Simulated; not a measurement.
System: Ca2AsI, space group R-3m, 4 atoms in the primitive cell, relaxed with r2SCAN; a = 4.383 Å, c = 22.372 Å (hexagonal axes). Starting point: r2SCAN, built-in PAW set, no spin polarisation, no spin-orbit coupling, 4×4×4 k mesh, 500 eV cutoff, fixed occupations. Many-body step: G0W0 with empty bands 201, screening cutoff 80 eV and frequency treatment contour deformation.

In r2SCAN the smallest gap over these k points is 1.88 eV, with direct gaps of 2.19 eV at F, 2.81 eV at Γ and 2.87 eV at L.

> What does G0W0 give?

Over the k points that were corrected, the smallest gap goes from 1.88 eV in r2SCAN (Γ to F) to 2.78 eV in G0W0 (Γ to F), a change of +0.90 eV (+48 %). Counted from the valence top, the lowest empty level moves by +0.90 eV at F, +0.40 eV at Γ and +1.06 eV at L; over the 12 points that were corrected the shifts run from +0.40 to +1.11 eV: a spread of 0.71 eV on a mean of 0.91 eV, so one scissor shift doesn't describe this level. Only two empty levels a point were corrected, so a higher one could drop under them. The top filled level also moves against the valence top, by −0.15 eV at (0.00, 0.25, −0.50). The quasiparticle weight (renormalisation factor) lies between 0.76 and 0.81 for the top filled and first empty levels.

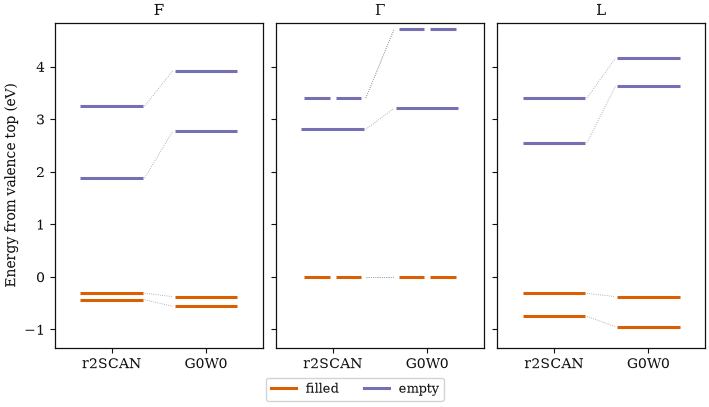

Levels at F, Γ and L in r2SCAN and in G0W0, each set counted from its own valence top. Degenerate partners of corrected states are drawn at the same energy. In reduced coordinates of the cell that was run, F is (0.5, 0.5, 0) and L is (0.5, 0, 0).

| k point | r2SCAN direct gap (eV) | G0W0 direct gap (eV) |
| --- | --- | --- |
| F | 2.19 | 3.15 |
| Γ | 2.81 | 3.21 |
| L | 2.87 | 4.00 |

Spin-orbit coupling is left out, which matters for I and As. The k mesh is thin for GW. The PAW data sets were made with another functional. Bands, cutoffs and mesh are finite, so these values aren't at the basis limit.

Cost: the run behind this (4 atoms in its input) took 4.2 min (wall time) on 2 threads of Arm Neoverse V1, with a peak memory of 1.3 GiB. The command was `dft run input.yaml --threads 2 --pin off --max-ram 3686MiB --backend cpu --events-out ev --progress --plain --runs-dir out`. The host was shared, so the time is rough. The program was a development build.
